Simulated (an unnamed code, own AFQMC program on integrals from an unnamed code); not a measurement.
# NHO (triplet): AFQMC on the coupled-cluster ladder at scale of all distances = 1.488, cc-pVDZ

Aim: compute NHO (triplet) with auxiliary-field quantum Monte Carlo on the same integrals as coupled cluster, and set the energies side by side.

Method: cc-pVDZ, frozen cores; program: unnamed code, Gaussian basis, and an in-house AFQMC program on its integrals; all values are calculated.

To be run: PBE (unrestricted); r2SCAN (unrestricted); PBE0 (unrestricted); B3LYP (unrestricted); wB97M-V (unrestricted); B2PLYP (unrestricted); CCSD(T) on UHF; CCSDT(Q) on UHF; Phaseless AFQMC, CISD trial on UHF; Phaseless AFQMC, single-determinant trial on UHF; CCSD(T) on ROHF; CCSDT(Q) on ROHF; Phaseless AFQMC, CISD trial on ROHF; Phaseless AFQMC, single-determinant trial on ROHF.

3 further runs of the same task are left out: 2 for a known fault of the program, 1 that didn't finish.

**1. What is computed**

The geometry derives from a PBE0/def2-TZVP stationary point (not a proven minimum). All distances are scaled together.

3 atoms, charge 0, spin multiplicity 3.

Atoms are counted from 1 here; the program's logs count them from 0.

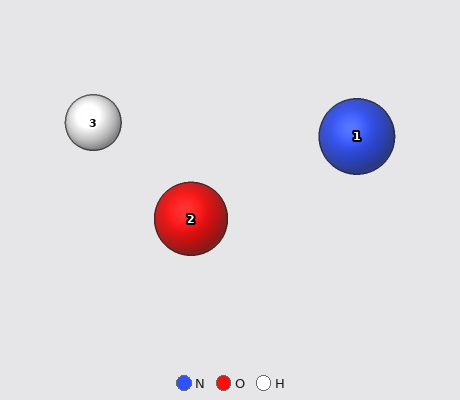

The structure; nitrogen blue, oxygen red, hydrogen white; atoms are numbered from 1 in the order of the file.

**2. PBE (unrestricted)**

in.yaml reads:

```yaml
crystal:
  periodic: [false, false, false]
  atoms:
    - {symbol: N, position_ang: [0.000000, -0.087806, 1.081644]}
    - {symbol: O, position_ang: [0.000000, 0.149311, -0.853219]}
    - {symbol: H, position_ang: [0.000000, -1.149894, -1.487451]}
basis:
  gaussian: {orbitals: cc-pVDZ}
magnetization: {spin_polarized: true, initial_magnetization: 2}
hamiltonian: {xc: {name: PBE}}
output: {orbitals: {seedname: orbitals}}
```

The run is started by

```console
dft run in.yaml --threads 1 --pin off --events-out ev --progress --plain --max-ram 1382MiB
```

The program printed:

```text
Functional definition: PBE
  name "PBE"
  cite "Perdew, Burke & Ernzerhof, Phys. Rev. Lett. 77, 3865 (1996) doi:10.1103/PhysRevLett.77.3865"
  parent pbe
  parameter kappa = 0.804
  parameter beta = 0.06672455060314922
  exchange = pbe_x(kappa = kappa, mu = beta*pi^2/3)
  correlation = pbe_c(beta = beta)
391 factors; their error is unknown
mean field evaluation 1: about -3537.5586 eV, gradient 3.1e1 eV
mean field evaluation 2: about -3448.5164 eV, gradient 1.1e2 eV
mean field evaluation 4: about -3540.8090 eV, gradient 9.4e0 eV
mean field evaluation 8: about -3541.5430 eV, gradient 2.6e-1 eV
mean field evaluation 16: about -3541.5266 eV, gradient 1.8e-3 eV
mean field evaluation 32: about -3540.0854 eV, gradient 1.3e0 eV
mean field -3541.52656291 eV, -130.1487006542 hartree, gradient 2.6e-5 eV, S^2 2.106160; 5 other end points of the search recorded, 0 dependent functions left out
reference -3541.52657698 eV, -130.1487011711 hartree; 9, 7 occupied and 24, 26 virtual orbitals, 391 factors
Total energy: -3541.52657698 eV, -130.1487011711 hartree
```

It took 0.99 s on 1 thread of Arm Neoverse V2, shared host.

From the report: ⟨S²⟩ of the determinant 2.106 (pure triplet: 2.00).

**3. r2SCAN (unrestricted)**

Changes to in.yaml since step 2:

```diff
@@ -9,3 +9,2 @@
 magnetization: {spin_polarized: true, initial_magnetization: 2}
-hamiltonian: {xc: {name: PBE}}
-output: {orbitals: {seedname: orbitals}}
+hamiltonian: {xc: {name: r2SCAN}}
```

The command is unchanged.

The program printed:

```text
Functional definition: r2SCAN
  name "r2SCAN"
  cite "Furness, Kaplan, Ning, Perdew & Sun, J. Phys. Chem. Lett. 11, 8208 (2020) doi:10.1021/acs.jpclett.0c02405"
  cite "Furness, Kaplan, Ning, Perdew & Sun, J. Phys. Chem. Lett. 11, 9248 (2020) doi:10.1021/acs.jpclett.0c03077"
  parent r2scan
  parameter k0 = 0.174
  parameter k1 = 0.065
  parameter a1 = 4.9479
  exchange = r2scan_x(k0 = k0, k1 = k1, a1 = a1)
  correlation = r2scan_c
391 factors; their error is unknown
mean field evaluation 1: about -3539.4386 eV, gradient 3.1e1 eV
mean field evaluation 2: about -3461.0217 eV, gradient 1.1e2 eV
mean field evaluation 4: about -3542.9541 eV, gradient 7.5e0 eV
mean field evaluation 8: about -3543.5316 eV, gradient 6.9e-1 eV
mean field evaluation 16: about -3543.5224 eV, gradient 8.2e-3 eV
mean field evaluation 32: about -3539.6174 eV, gradient 1.2e1 eV
mean field -3543.52238556 eV, -130.2220457837 hartree, gradient 1.4e-5 eV, S^2 2.346475; 1 other end points of the search recorded, 0 dependent functions left out
reference -3543.52239064 eV, -130.2220459703 hartree; 9, 7 occupied and 24, 26 virtual orbitals, 391 factors
Total energy: -3543.52239064 eV, -130.2220459703 hartree
```

Run time: 1.5 s. Hardware: 1 thread of Arm Neoverse V2, shared host.

From the report: ⟨S²⟩ of the determinant 2.346 (pure triplet: 2.00).

**4. PBE0 (unrestricted)**

Changes to in.yaml since step 3:

```diff
@@ -9,2 +9,3 @@
 magnetization: {spin_polarized: true, initial_magnetization: 2}
-hamiltonian: {xc: {name: r2SCAN}}
+hamiltonian: {xc: {name: PBE0}}
+output: {orbitals: {seedname: orbitals}}
```

The command is unchanged.

The program printed, shortened:

```text
Functional definition: PBE0
  name "PBE0"
  cite "Adamo & Barone, J. Chem. Phys. 110, 6158 (1999) doi:10.1063/1.478522"
  cite "Perdew, Burke & Ernzerhof, Phys. Rev. Lett. 77, 3865 (1996) doi:10.1103/PhysRevLett.77.3865"
  parent pbe
[...]
313 factors; integrals over basis functions are off by at most 8.6e-4 eV
[...]
mean field -3541.11040870 eV, -130.1334072688 hartree, gradient 3.3e-5 eV, S^2 2.439190; 2 other end points of the search recorded, 0 dependent functions left out
reference -3541.11041943 eV, -130.1334076632 hartree; 9, 7 occupied and 24, 26 virtual orbitals, 313 factors
Total energy: -3541.11041943 eV, -130.1334076632 hartree
```

Run time: 0.9 s. Hardware: 1 thread of Arm Neoverse V2, shared host.

From the report: ⟨S²⟩ of the determinant 2.439 (pure triplet: 2.00).

**5. B3LYP (unrestricted)**

Changes to in.yaml since step 4:

```diff
@@ -9,3 +9,2 @@
 magnetization: {spin_polarized: true, initial_magnetization: 2}
-hamiltonian: {xc: {name: PBE0}}
-output: {orbitals: {seedname: orbitals}}
+hamiltonian: {xc: {name: B3LYP}}
```

Launched as before.

The program printed, shortened:

```text
Functional definition: B3LYP
  name "B3LYP"
  cite "Stephens, Devlin, Chabalowski & Frisch, J. Phys. Chem. 98, 11623 (1994) doi:10.1021/j100096a001"
  cite "Becke, Phys. Rev. A 38, 3098 (1988) doi:10.1103/PhysRevA.38.3098"
  cite "Lee, Yang & Parr, Phys. Rev. B 37, 785 (1988) doi:10.1103/PhysRevB.37.785"
  cite "Vosko, Wilk & Nusair, Can. J. Phys. 58, 1200 (1980) doi:10.1139/p80-159"
[...]
313 factors; integrals over basis functions are off by at most 8.6e-4 eV
[...]
mean field -3545.13186995 eV, -130.2811932441 hartree, gradient 4.2e-5 eV, S^2 2.344899; 1 other end points of the search recorded, 0 dependent functions left out
reference -3545.13198634 eV, -130.2811975211 hartree; 9, 7 occupied and 24, 26 virtual orbitals, 313 factors
Total energy: -3545.13198634 eV, -130.2811975211 hartree
```

Run time: 0.6 s. Hardware: 1 thread of Arm Neoverse V2, shared host.

From the report: ⟨S²⟩ of the determinant 2.345 (pure triplet: 2.00).

**6. wB97M-V (unrestricted)**

Changes to in.yaml since step 5:

```diff
@@ -9,2 +9,3 @@
 magnetization: {spin_polarized: true, initial_magnetization: 2}
-hamiltonian: {xc: {name: B3LYP}}
+hamiltonian: {xc: {name: wB97M-V}}
+output: {orbitals: {seedname: orbitals}}
```

Launched as before.

The program printed, shortened:

```text
Functional definition: wB97M-V
  name "wB97M-V"
  cite "Mardirossian & Head-Gordon, J. Chem. Phys. 144, 214110 (2016) doi:10.1063/1.4952647"
  cite "Becke, J. Chem. Phys. 107, 8554 (1997) doi:10.1063/1.475007"
  cite "Vydrov & Van Voorhis, J. Chem. Phys. 133, 244103 (2010) doi:10.1063/1.3521275"
  # Of w^i u^j: cxij and so on, Table III.
[...]
  gx(w, u) = 1 - cx + cx01*u + cx10*w
  gss(w, u) = css00 + css04*u^4 + css10*w + css20*w^2 + css43*w^4*u^3
  gos(w, u) = cos00 + cos10*w + (cos20 + cos21*u)*w^2 + (cos60 + cos61*u)*w^6
[...]
      + integral(e_c_pw_mod_opposite_spin*gos(b97_w_opposite, b97_u_opposite)) + vv10(b, c)
313 factors; integrals over basis functions are off by at most 8.6e-4 eV
75 factors; integrals over basis functions are off by at most 1.8e-5 eV
[...]
mean field -3543.82158115 eV, -130.2330410186 hartree, gradient 4.8e-5 eV, S^2 2.449113; 1 other end points of the search recorded, 0 dependent functions left out
reference -3543.82160044 eV, -130.2330417275 hartree; 9, 7 occupied and 24, 26 virtual orbitals, 313 factors
Total energy: -3543.82160044 eV, -130.2330417275 hartree
```

Wall time 2.3 s (1 thread of Arm Neoverse V2, shared host).

From the report: ⟨S²⟩ of the determinant 2.449 (pure triplet: 2.00).

**7. B2PLYP (unrestricted)**

Changes to in.yaml since step 6:

```diff
@@ -9,3 +9,3 @@
 magnetization: {spin_polarized: true, initial_magnetization: 2}
-hamiltonian: {xc: {name: wB97M-V}}
-output: {orbitals: {seedname: orbitals}}
+hamiltonian: {xc: {name: B2PLYP}}
+correlation: {electrons: outside_noble_gas}
```

The command is unchanged.

The program printed, shortened:

```text
Functional definition: B2PLYP
  name "B2PLYP"
  cite "Grimme, J. Chem. Phys. 124, 034108 (2006) doi:10.1063/1.2148954"
  cite "Becke, Phys. Rev. A 38, 3098 (1988) doi:10.1103/PhysRevA.38.3098"
  cite "Lee, Yang & Parr, Phys. Rev. B 37, 785 (1988) doi:10.1103/PhysRevB.37.785"
[...]
313 factors; integrals over basis functions are off by at most 8.6e-4 eV
[...]
mean field -3539.50222795 eV, -130.0743077162 hartree, gradient 2.1e-6 eV, S^2 2.778401; 6 other end points of the search recorded, 0 dependent functions left out
2 core orbitals not correlated: weight in the atoms' cores, before any rotation towards them, 1.000 or more for the frozen orbitals, at most 0.000 for the correlated occupied ones
reference -3539.50230271 eV, -130.0743104639 hartree; 7, 5 occupied and 24, 26 virtual orbitals, 313 factors
second order -8.56198190 eV of doubles, -0.00000000 eV of singles
Total energy: -3541.81403783 eV, -130.1592651623 hartree
```

Run time: 2.4 s. Hardware: 1 thread of Arm Neoverse V2, shared host.

From the report: ⟨S²⟩ of the determinant 2.778 (pure triplet: 2.00). The determinant is far from a pure spin state, so its energy mixes those of several spin states (harmless only where they are near-degenerate, as at dissociation).

**8. CCSD(T) on UHF**

Changes to in.yaml since step 7:

```diff
@@ -9,3 +9,2 @@
 magnetization: {spin_polarized: true, initial_magnetization: 2}
-hamiltonian: {xc: {name: B2PLYP}}
-correlation: {electrons: outside_noble_gas}
+correlation: {method: ccsd_t, electrons: outside_noble_gas, hamiltonian_folder: ham}
```

Same command.

The program printed, shortened:

```text
Functional definition: HF
  name "HF"
  cite "Fock, Z. Phys. 61, 126 (1930) doi:10.1007/BF01340294"
  parent pbe
[...]
313 factors; integrals over basis functions are off by at most 8.6e-4 eV
[...]
mean field -3529.07269937 eV, -129.6910296103 hartree, gradient 3.0e-6 eV, S^2 3.257864; 12 other end points of the search recorded, 0 dependent functions left out
determinant -3529.07269937 eV, -129.6910296103 hartree, with singles and doubles -3536.63858723 eV, -129.9690708611 hartree
determinant -3528.56309613 eV, -129.6723020367 hartree, with singles and doubles -3536.66359517 eV, -129.9699898857 hartree
determinant -3528.17376111 eV, -129.6579942389 hartree, with singles and doubles -3535.36151394 eV, -129.9221392831 hartree
determinant -3527.26553642 eV, -129.6246175969 hartree, with singles and doubles -3535.96836817 eV, -129.9444407647 hartree
[...]
determinant -3528.56216557 eV, -129.6722678394 hartree, with singles and doubles -3536.75686274 eV, -129.9734174058 hartree
determinant -3526.50417286 eV, -129.5966380022 hartree, with singles and doubles -3536.52751340 eV, -129.9649889730 hartree
determinant -3526.33227380 eV, -129.5903208282 hartree, with singles and doubles -3536.53604592 eV, -129.9653025373 hartree
2 core orbitals not correlated: weight in the atoms' cores, before any rotation towards them, 1.000 or more for the frozen orbitals, at most 0.000 for the correlated occupied ones
reference -3529.07269937 eV, -129.6910296103 hartree; 7, 5 occupied and 24, 26 virtual orbitals, 313 factors
second order -5.89802676 eV of doubles, -0.00000000 eV of singles
cycle   1  -7.64632507 eV  change   -2.4e-6 eV  update   3.4e-6
perturbative correction -0.24965178 eV, -0.0091745338 hartree
WARN: the results are in doubt because among natural orbitals full CI differs from the method by -0.080 eV
Total energy: -3536.96867622 eV, -129.9812014076 hartree
In doubt: among natural orbitals full CI differs from the method by -0.080 eV
```

Wall time 2.9 s (1 thread of Arm Neoverse V2, shared host).

From the report: ⟨S²⟩ of the determinant 3.258 (pure triplet: 2.00); correlation -7.8960 eV; T1 0.078; largest double amplitude 0.15. The determinant is far from a pure spin state, so its energy mixes those of several spin states (harmless only where they are near-degenerate, as at dissociation). Mind the lines of doubt at the end of the log.

This run also writes the integrals to the folder ham.

**9. CCSDT(Q) on UHF**

Changes to in.yaml since step 8:

```diff
@@ -9,2 +9,2 @@
 magnetization: {spin_polarized: true, initial_magnetization: 2}
-correlation: {method: ccsd_t, electrons: outside_noble_gas, hamiltonian_folder: ham}
+correlation: {method: ccsdt_q, electrons: outside_noble_gas}
```

The command is unchanged.

The program printed, shortened:

```text
Functional definition: HF
  name "HF"
  cite "Fock, Z. Phys. 61, 126 (1930) doi:10.1007/BF01340294"
  parent pbe
[...]
552 factors; integrals over basis functions are off by at most 1.7e-7 eV
[...]
mean field -3529.07276649 eV, -129.6910320772 hartree, gradient 3.0e-6 eV, S^2 3.257869; 11 other end points of the search recorded, 0 dependent functions left out
determinant -3529.07276649 eV, -129.6910320772 hartree, with singles and doubles -3536.63864898 eV, -129.9690731304 hartree
determinant -3528.56316057 eV, -129.6723044050 hartree, with singles and doubles -3536.66365576 eV, -129.9699921126 hartree
determinant -3528.17383850 eV, -129.6579970828 hartree, with singles and doubles -3535.36158674 eV, -129.9221419586 hartree
determinant -3527.26562121 eV, -129.6246207128 hartree, with singles and doubles -3535.96843499 eV, -129.9444432203 hartree
[...]
determinant -3528.56222844 eV, -129.6722701497 hartree, with singles and doubles -3536.75692321 eV, -129.9734196282 hartree
determinant -3526.50424172 eV, -129.5966405328 hartree, with singles and doubles -3536.52757644 eV, -129.9649912896 hartree
determinant -3526.33233233 eV, -129.5903229791 hartree, with singles and doubles -3536.53610885 eV, -129.9653048501 hartree
2 core orbitals not correlated: weight in the atoms' cores, before any rotation towards them, 1.000 or more for the frozen orbitals, at most 0.000 for the correlated occupied ones
reference -3529.07276649 eV, -129.6910320772 hartree; 7, 5 occupied and 24, 26 virtual orbitals, 552 factors
second order -5.89802820 eV of doubles, -0.00000000 eV of singles
cycle   1  -6.56994382 eV  change   -6.7e-1 eV  update   9.2e-2
[...]
cycle  41  -8.06310163 eV  change   -1.3e-6 eV  update   2.9e-7
perturbative correction -0.05285334 eV, -0.0019423246 hartree
Total energy: -3537.18872147 eV, -129.9892879214 hartree
```

Run time: 19 s. Hardware: 1 thread of Arm Neoverse V2, shared host; peak memory 0.28 GiB.

From the report: ⟨S²⟩ of the determinant 3.258 (pure triplet: 2.00); correlation -8.1160 eV; T1 0.095; largest double amplitude 0.20. The determinant is far from a pure spin state, so its energy mixes those of several spin states (harmless only where they are near-degenerate, as at dissociation).

**10. Phaseless AFQMC, CISD trial on UHF**

It reads the integrals that the CCSD(T) run on this determinant wrote.

The run is started by

```console
afqmc ham --method phaseless --trial cisd --walkers 60 --populations 1 --least-time 40 --time-step 0.005 --steps-per-block 50 --equilibration-blocks 40 --max-blocks 300 --target-error 0.00084 --factor-cut 1e-05 --start spin_pure --seed 9594 --release-times 0.24,0.51,0.99,1.62,2.4 --release-step 0.03 --release-every 4 --taylor-order 6
```

The program printed:

```text
orbitals 31  electrons 7 5  factors 207 of 313
reference energy -129.69102961 Eh
CCSD correlation -0.28099746 Eh in 23 cycles, weight of the determinant in the CISD state 0.7322
energy of the start -129.896731 Eh
 block  time / (1/Eh)  mean weight  energy / Eh
     1     0.250  1.0024  -129.938272
     2     0.500  1.0014  -129.966195
     3     0.750  0.9998  -129.977859
     4     1.000  1.0009  -129.974660
     5     1.250  0.9987  -129.991335
     6     1.500  1.0017  -129.989881
     7     1.750  1.0014  -129.992823
     8     2.000  0.9983  -129.975646
     9     2.250  1.0004  -129.986113
    10     2.500  0.9979  -129.992571
    17     4.250  0.9990  -129.990416
    25     6.250  1.0032  -129.979833
    33     8.250  1.0023  -130.010133
    41    10.250  0.9951  -129.981371
    49    12.250  0.9976  -129.990414
    57    14.250  0.9986  -129.968441
    65    16.250  0.9971  -130.001292
    73    18.250  1.0024  -129.993464
    81    20.250  0.9958  -129.991702
    89    22.250  0.9973  -129.994097
    97    24.250  1.0028  -129.999191
   105    26.250  0.9989  -129.983169
   113    28.250  1.0029  -129.993570
   121    30.250  1.0025  -129.982745
   129    32.250  0.9990  -129.982805
   137    34.250  0.9997  -129.987452
   145    36.250  1.0001  -129.962215
   153    38.250  1.0021  -130.000723
   161    40.250  1.0073  -130.003605
   169    42.250  0.9996  -130.020547
   177    44.250  0.9970  -129.979505
   185    46.250  0.9983  -129.984523
   193    48.250  1.0006  -130.019896
   201    50.250  1.0006  -130.012259
   209    52.250  0.9968  -129.987768
   217    54.250  0.9984  -129.998071
   225    56.250  0.9980  -129.980602
   233    58.250  1.0029  -129.988626
   241    60.250  1.0011  -129.980570
   249    62.250  0.9967  -130.002962
   257    64.250  1.0006  -129.996143
   265    66.250  0.9995  -130.001772
   273    68.250  1.0009  -129.985995
   281    70.250  0.9990  -130.001208
   289    72.250  0.9984  -129.997015
   297    74.250  0.9975  -129.997414
   305    76.250  0.9979  -130.015606
   313    78.250  1.0027  -129.989377
   321    80.250  1.0036  -130.000504
   329    82.250  0.9982  -129.976344
   337    84.250  1.0031  -129.994721
blocks merged  error / Eh  count
     1  0.000668  300
     2  0.000814  150
     4  0.000987  75
     8  0.001149  37
    16  0.001284  18
    32  0.001588  9
released: time / (1/Eh)  energy / Eh  error  mean overlap
  0.24  -129.991528  0.001787  0.9986
  0.51  -129.993505  0.001367  0.9884
  0.99  -129.992691  0.001379  0.9907
  1.62  -129.991456  0.001670  1.0239
  2.40  -129.995348  0.002771  0.9816
energy -129.990541 +/- 0.001284 Eh
```

Hardware: 1 thread of Arm Neoverse V2, shared host.

Energy -3537.2228 ± 0.0349 eV. Caveats: constraint bias not in the error; error above the target; large difference. The error still grows with block length (0.0313 to 0.0432 eV), so the bar may be too small.

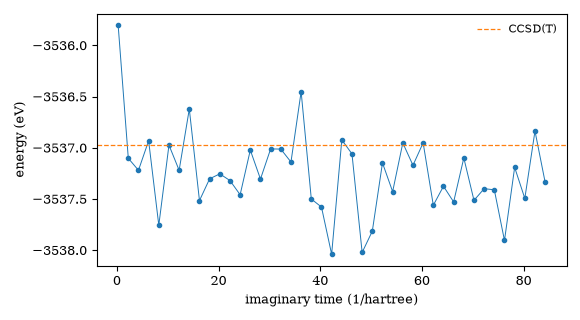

Block energies along the walk.

**11. Phaseless AFQMC, single-determinant trial on UHF**

It reads the integrals that the CCSD(T) run on this determinant wrote.

The run is started by

```console
afqmc ham --method phaseless --trial hf --walkers 120 --populations 1 --least-time 40 --time-step 0.005 --steps-per-block 20 --equilibration-blocks 160 --max-blocks 600 --target-error 0.00252 --factor-cut 1e-05 --start spin_pure --seed 4161 --taylor-order 6
```

The program printed:

```text
orbitals 31  electrons 7 5  factors 207 of 313
reference energy -129.69102961 Eh
CCSD correlation -0.28099746 Eh in 23 cycles, weight of the determinant in the CISD state 0.7322
energy of the start -129.723249 Eh
 block  time / (1/Eh)  mean weight  energy / Eh
     1     0.100  1.0011  -129.792634
     2     0.200  1.0008  -129.849842
     3     0.300  1.0036  -129.885256
     4     0.400  1.0028  -129.917700
     5     0.500  1.0025  -129.942854
     6     0.600  1.0015  -129.949893
     7     0.700  1.0047  -129.944211
     8     0.800  1.0001  -129.923835
     9     0.900  1.0008  -129.947590
    10     1.000  1.0017  -129.944856
    15     1.500  1.0016  -129.955827
    29     2.900  0.9981  -130.041415
    43     4.300  0.9979  -129.973531
    57     5.700  1.0002  -130.021469
    71     7.100  1.0023  -129.984903
    85     8.500  0.9981  -129.981666
    99     9.900  0.9998  -129.991567
   113    11.300  1.0022  -130.049036
   127    12.700  0.9984  -129.977368
   141    14.100  0.9998  -129.967002
   155    15.500  1.0008  -129.936831
   169    16.900  0.9994  -130.018418
   183    18.300  1.0002  -129.993953
   197    19.700  0.9992  -129.982406
   211    21.100  1.0010  -129.968728
   225    22.500  0.9985  -129.986171
   239    23.900  0.9980  -129.971611
   253    25.300  0.9993  -130.013054
   267    26.700  1.0001  -129.951492
   281    28.100  1.0034  -129.988312
   295    29.500  0.9990  -130.004856
   309    30.900  0.9987  -129.981497
   323    32.300  0.9970  -129.977488
   337    33.700  1.0025  -129.996930
   351    35.100  0.9991  -129.998059
   365    36.500  0.9993  -130.011164
   379    37.900  0.9993  -129.969784
   393    39.300  0.9978  -129.994803
   407    40.700  0.9996  -130.002931
   421    42.100  0.9968  -130.016294
   435    43.500  1.0009  -129.990224
   449    44.900  1.0023  -130.048374
   463    46.300  0.9983  -129.998848
   477    47.700  1.0026  -129.993197
   491    49.100  0.9986  -129.985341
   505    50.500  1.0026  -130.025773
   519    51.900  0.9995  -129.994488
   533    53.300  1.0018  -129.952470
   547    54.700  0.9991  -129.990215
blocks merged  error / Eh  count
     1  0.001122  400
     2  0.001462  200
     4  0.001859  100
     8  0.002135  50
    16  0.002505  25
    32  0.002222  12
energy -129.992748 +/- 0.002505 Eh
```

Hardware: 1 thread of Arm Neoverse V2, shared host.

Energy -3537.2829 ± 0.0682 eV. Caveats: constraint bias not in the error; large difference.

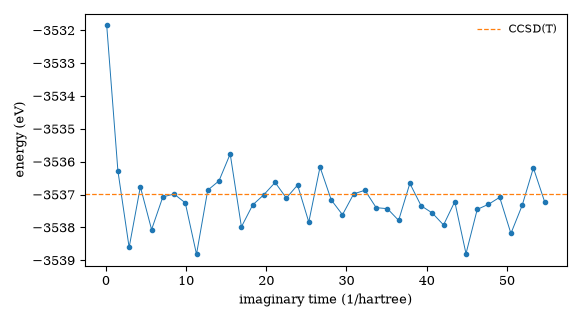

Block energies along the walk.

(Part 1 of 2 ends here.)
